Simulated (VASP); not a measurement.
# Density of states of W₂N₃

W₂N₃, hexagonal, space group P6₃/mmc (No. 194), a = 2.877 Å and c = 15.228 Å. Calculated in VASP with the LDA functional (a plane-wave cutoff of 520 eV and 19 × 19 × 3 k-points). The cell was relaxed with LDA. Zero is the Fermi level.

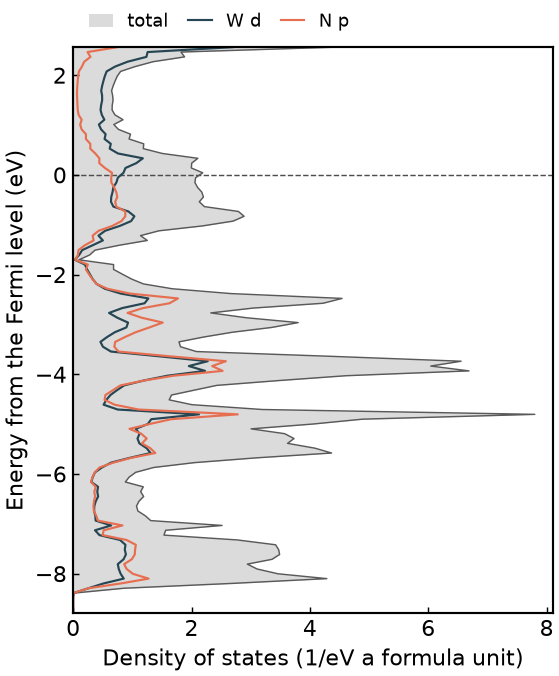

At the Fermi level there are 2.1 states per eV and formula unit; within 0.3 eV of it the states are a mix of W d (40 %) and N p (30 %). The filled states reach without a break from zero down to about −8.3 eV and hold 21 electrons a formula unit; taken together they are a mix of N p (35 %) and W d (30 %). The uppermost eV alone is a mix of W d (35 %) and N p (30 %). The run's other 22 electrons a formula unit lie deeper. Shares are parts of the total, and like the curves by orbital they count only what lies inside spheres round the atoms. Spin–orbit coupling is left out; with W in the crystal it would split and shift some of these bands. The structure is taken as given: this run doesn't tell whether it is the form that the compound takes at room conditions.

The run (VASP, SCF and DOS, LDA, W2N3, 10 atoms, k-mesh 19×19×3, cutoff 520 eV) took 3.6 min on 2 MPI ranks of Intel Xeon 6975P-C (Granite Rapids), shared host.
